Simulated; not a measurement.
# MgF2 (P4_2/mnm): Sb_Mg, q = −1, part 2 of 2

Wanted: the geometry of Sb_Mg at charge −1 in MgF2 (P4_2/mnm), and the states that it brings. We take a cell of 72 host atoms with 1 Mg taken out and 1 Sb put in.

Plane-wave PAW DFT, PBEsol; relaxation and single points of a defect supercell at fixed charge in a uniform background.

So far. Step 2 (Geometry, PBEsol): Among the bonds that opened: F48–Sb68 2.00 to 2.83 Å; F54–Sb68 2.00 to 2.83 Å.

**3. Levels and charges at this geometry**

Level of this step: plane-wave PAW DFT, PBEsol; single point of a charged defect supercell on the structure relaxed with PBEsol; PAW set soft_1.

Defect states can disperse in a cell of this size, so the energy is taken again at a 2×2×2 shifted mesh, on the relaxed structure. This run also reports how far each state near the gap is spread.

The sampling is now a 2×2×2 shifted mesh.

Input file qm1.point/input.yaml:

```yaml
crystal:
  checkpoint: "../qm1.relax.run"
  host: checkpoint
total_charge: -1
basis:
  ecutwfc: 420
  xc_grid: 2
hamiltonian:
  xc: pbesol
  pseudopotentials: { kind: paw, paw: { folder: soft_1 }, xc_functional: pbe }
kpoints:
  mp_grid: { grid: [2, 2, 2], shift: [0.5, 0.5, 0.5] }
scf:
  occupations: { method: fermi_dirac, width: 0.01 }
  max_iter: 100
output:
  forces: true
  eigenvalues: true
  charged_corrections:
    epsilon: [2.03, 2.03, 2.06]
    static_epsilon: [5.73, 5.73, 4.84]
    defect_position: [0.5, 0.5, 0.666667]
  eigenstates: { localisation: true }
  populations: true
  band_densities: [{ bands: [v1, v1] }, { bands: [c1, c1] }]
  write_density: true
  write_potential: true
  volumetric_format: npy
checkpoint:
  read: "../qm1.relax.run"
  write: "../qm1.point.run"
  compress: false
  write_wavefunctions: false
  write_every: 100000
```

Run with:

```console
dft run input.yaml --threads 4 --pin off --max-ram 15073MiB --backend cpu --events-out ev --progress --plain --runs-dir out
```

Numbers of over 12 decimals in the logs are rounded to 6 here.

Log:

```text
[...]
crystal.checkpoint: the structure is that of <dir>, a `relax` run, at its step 16: its result, under pbesol at a charge of -1 e; 72 atoms read, 0 with a starting moment; crystal.structure_sha256 for this input is
[...]
Crystal: 72 atoms, lattice volume = 791.292 Å³
Basis set: ecut = 420 eV, 15483 PW (Γ), exchange–correlation on 128×128×128 points (8 copies of the dense FFT grid, shifted against one another)
Bands: 363, of which v1, the nominal top of the filled ones, is band 291 counted from 1 (290 counted from 0)
Symmetry: 1 space group operations
[...]
k-points: 4 of 8 (time reversal used)
[...]
Stability of the state it starts from, as read at its close in the unpolarized treatment: not read negative (Ritz values of 1 − χ₀K, real part plus size of imaginary part, from 1.1 to 1.7, by its mixing steps under no symmetry)
[...]
iter 1 solved again at ethr=4.68e-8 eV; its pass at ethr=3.10e-3 eV (dr2=2.72e-4 eV) is discarded
[...]
SCF iter   5: F=-88910.595399 eV  HF=-88910.595399 eV  |F-HF|=1.01e-8  |Δ(HF+E_count)|=   1.37e-8  Δρ=2.00e-6  dr2=2.34e-8  ethr=1.72e-11  ⟨swp⟩=12.0  Hψ=10438  notcnv=0
SCF 1 converged in 5 iterations: F = -88910.595399 eV  dr2 = 2.34e-8
[...]
SCF converged after 5 iterations
Free energy (F): -88910.595399 eV
[...]
Internal energy: -88910.595399 eV  (E = F + TS)
E sigma→0 (E₀):  -88910.595399 eV
Fermi energy:    8.703077 eV
[...]
--- Forces (eV/Å), atoms counted from 1 ---
  atom   1  Mg    -0.00319391    -0.00025620    -0.00165653
  atom   2  Mg     0.00125076    -0.00119191     0.00093458
  [... 12 atoms left out ...]
  atom  15  F      0.00822178     0.01023543    -0.00134640
  [... 12 atoms left out ...]
  atom  28  F     -0.00376233     0.00244619     0.01249905
  [... 5 atoms left out ...]
  atom  34  F     -0.00046305     0.00958389    -0.01996650
  [... 13 atoms left out ...]
  atom  48  F     -0.00321205     0.00526651    -0.00112964
  [... 4 atoms left out ...]
  atom  53  F     -0.00242749    -0.00330735    -0.00076728
  atom  54  F     -0.00929860     0.00640568    -0.00350170
  [... 1 atom left out ...]
  atom  56  Mg    -0.00154971     0.00293191    -0.00878826
  [... 5 atoms left out ...]
  atom  62  Mg     0.00123587    -0.00111255     0.00136848
  [... 5 atoms left out ...]
  atom  68  Sb     0.00334016    -0.02559869     0.01284174
  [... 2 atoms left out ...]
  atom  71  F     -0.01574942    -0.00191783     0.00283365
  [... 1 atom left out ...]
  max |Σ_I F_I| component: 2.20e-5 eV/Å
[...]
F Makov-Payne    = n/a  (the rows are of the electrons' constant alone; dft place-levels tells what screens the charge)
[...]
--- Band table (eV) ---
[...]
[... further k-points left out ...]
--- Löwdin populations: 72 sites ---
  site symbol       q [e]
     0     Mg      8.3467
     1     Mg      8.3461
  [... 12 atoms left out ...]
    14      F      7.6975
  [... 12 atoms left out ...]
    27      F      7.6641
  [... 5 atoms left out ...]
    33      F      7.6650
  [... 13 atoms left out ...]
    47      F      7.7732
  [... 4 atoms left out ...]
    52      F      7.7785
    53      F      7.7729
  [... 1 atom left out ...]
    55     Mg      8.3489
  [... 5 atoms left out ...]
    61     Mg      8.3488
  [... 5 atoms left out ...]
    67     Sb     14.4694
  [... 2 atoms left out ...]
    70      F      7.6737
  [... 1 atom left out ...]
  spilling = 0.004370 (of n_electrons = 582.000000)
--- Band densities, each state counted as filled ---
  window                                       electrons  max residual (eV)  cut levels
  bands: [v1, v1]                               2.000000             1.8e-9           0
  bands: [c1, c1]                               2.000000             2.8e-4           0
```

It took 98 s on 4 threads of Arm Neoverse V1, shared host; peak memory 5 GiB.

Under PBEsol at a 2×2×2 shifted mesh the largest force component on this structure is 0.03 eV/Å.

From eigenstates.tsv, first k-point; energies on the run's zero. The participation number counts the atoms that a state is spread over, of 72; bands count from 0.

| spin | band | energy (eV) | occupation | participation | largest share on | share |
| --- | --- | --- | --- | --- | --- | --- |
| both | 285 | 2.463 | 2.00 | 8.0 | F48 | 0.24 |
| both | 286 | 2.582 | 2.00 | 4.0 | F48 | 0.37 |
| both | 287 | 2.694 | 2.00 | 3.4 | F54 | 0.45 |
| both | 288 | 2.715 | 2.00 | 3.9 | F48 | 0.41 |
| both | 289 | 3.839 | 2.00 | 6.5 | Sb68 | 0.29 |
| both | 290 | 7.999 | 2.00 | 3.7 | Sb68 | 0.50 |
| both | 291 | 9.403 | 0.00 | 5.8 | Sb68 | 0.37 |
| both | 292 | 9.520 | 0.00 | 5.7 | Sb68 | 0.38 |
| both | 293 | 10.354 | 0.00 | 46.1 | Sb68 | 0.10 |
| both | 294 | 11.404 | 0.00 | 55.5 | F58 | 0.03 |
| both | 295 | 11.480 | 0.00 | 53.0 | F63 | 0.04 |

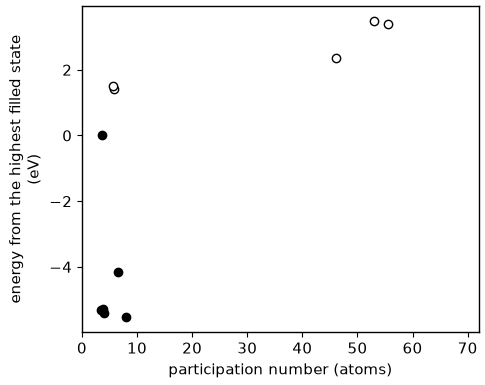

States next to the filling edge at the first k-point: energy against spread. Filled marks are occupied, open marks empty.

Under PBEsol at the first k-point of a 2×2×2 shifted mesh, the highest filled state is spread over 4 of 72 atoms, and the lowest empty one, 1.40 eV above it, is spread over 6 of 72 atoms.

Valence electrons by atom (Löwdin), nearest atoms first, with the excess over far atoms of the same element, which can also hold differences between inequivalent host sites (the log counts sites from 0):

| atom | distance from the centre (Å) | electrons | excess |
| --- | --- | --- | --- |
| Sb68 | 0.65 | 14.469 | - |
| F15 | 2.17 | 7.698 | -0.081 |
| F71 | 2.26 | 7.674 | -0.104 |
| F48 | 2.39 | 7.773 | -0.005 |
| F54 | 2.39 | 7.773 | -0.005 |
| F28 | 2.48 | 7.664 | -0.114 |
| F34 | 2.49 | 7.665 | -0.113 |
| Mg62 | 3.15 | 8.349 | 0.002 |

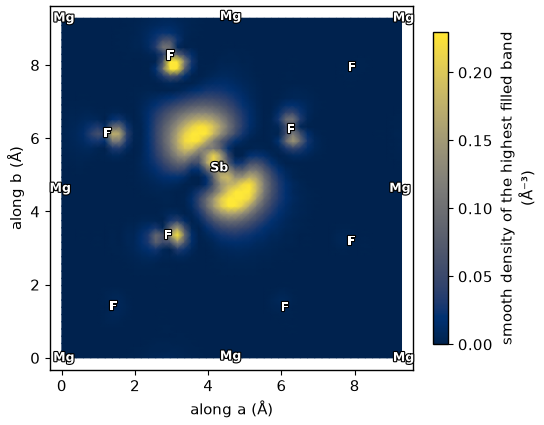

Smooth density of the highest filled band in the ab plane at fractional z = 0.667, through the centre, with atoms of Mg and F and Sb within 0.45 Å of it.

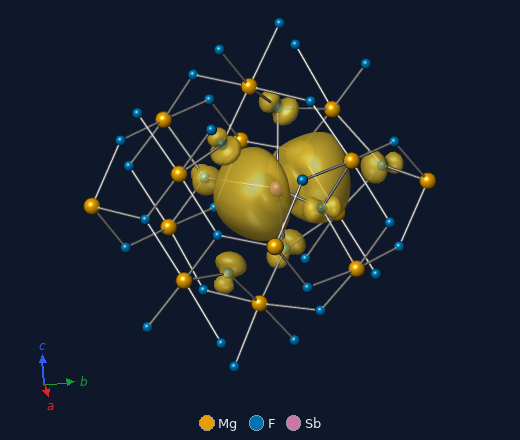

Surface of smooth density of the highest filled band = 0.034 Å⁻³, which holds about 70 % of the integral of its size. Atoms within 5.5 Å of the centre are drawn.

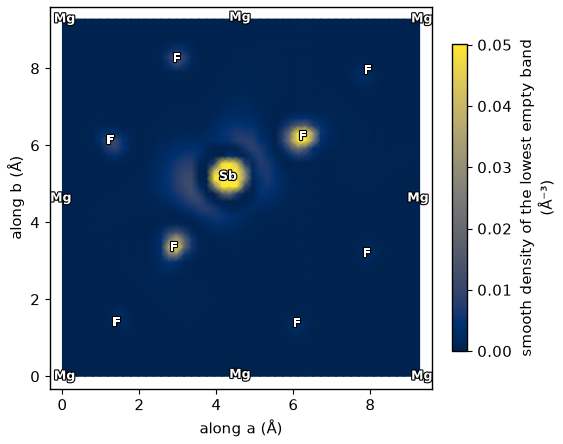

Smooth density of the lowest empty band in the ab plane at fractional z = 0.667, through the centre, with atoms of Mg and F and Sb within 0.45 Å of it.

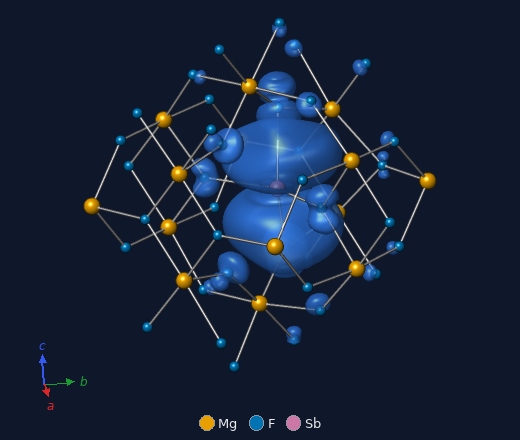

Surface of smooth density of the lowest empty band = 0.015 Å⁻³, which holds about 70 % of the integral of its size. Atoms within 5.5 Å of the centre are drawn.

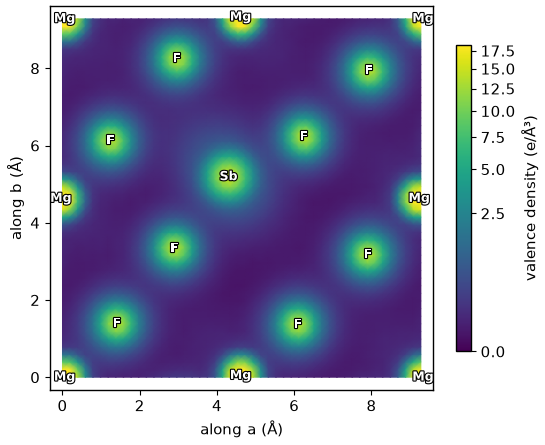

Valence density in the ab plane at fractional z = 0.667, through the centre, with atoms of Mg and F and Sb within 0.45 Å of it. It is the smooth field of the valence electrons, not physical close to the nuclei. The colour scale is stretched toward low values.

From the caveats of place-levels on the PBEsol run of this state at a 2×2×2 shifted mesh, each cut to its opening words:

- charge −1: its alignment with the host at atomic sites is doubtful: the mean over the far sites moves by +0.0624 eV from their farther parts to their nearer, more than [...]
- charge −1: its displacements don't fall off away from the defect: farther atoms stand 0.041 Å off the host's places

**4. What came out**

| Property | Result |
| --- | --- |
| charge | −1 |
| total moment | none, the run has no spin polarisation |
| energy gained in the first finished relaxation of this state as set up | 5.91 eV, from the randomly displaced start |
| largest displacement from the ideal sites | 0.65 Å |
| neighbours of Sb68 | F 2.21, F 2.22, F 2.23, F 2.32, F 2.83, F 2.83 Å |
| correction by place-levels, image charge and alignment (PBEsol) | 0.09 eV |
| move of Sb68 off its site | 0.65 Å |
| highest filled state at the first k-point | spread over 4 of 72 atoms |
| lowest empty state at the first k-point | 1.40 eV above it, spread over 6 of 72 atoms |

At charge −1 the cell relaxes by 5.91 eV from its start (a figure that depends in part on that start) in its first finished relaxation; after the last one (PBEsol) atoms stand up to 0.65 Å from the ideal sites; at the first k-point the highest filled state is spread over 4 of 72 atoms and the lowest empty one lies 1.40 eV above it. place-levels (PBEsol) holds charge −1 at 0 μB, and puts (0/−1) at 6.32 eV above the valence top, with a gap of 6.89 eV. The energy fell by 5.914 eV from the randomly displaced start; against the sites as typed, Sb68 ends farthest off, by 0.65 Å, once the mean shift is taken out. Sb68 ends 0.65 Å from where it was put, so the defect's name tells the start alone. Against a neutral run at the same places, place-levels reads the difference in charge as narrow (1.31 Å where it is widest against the cell, wide from 1.61 Å); the carrier so read can be that of either run. What this leaves open: PBEsol makes the gap too small and tends to spread out bound carriers; spin–orbit coupling, which can matter with heavy atoms, is left out.

[Logs are printed without paths, hosts, clocks, repeated set-up lines and the standing remarks that a program may print on its own settings, such as how far it seeks lower states.]

[Hosts, paths, dates, database ids (printed as entryN), source tags and the programs' standing remarks are cut or masked in the printed files.]

[A defect's name tells the site on which it was built; relaxed atoms can leave that site.]

[For some hosts the program warned that the k-mesh of the response run may be too coarse for force constants and the static dielectric constant; such warnings are not shown here.]
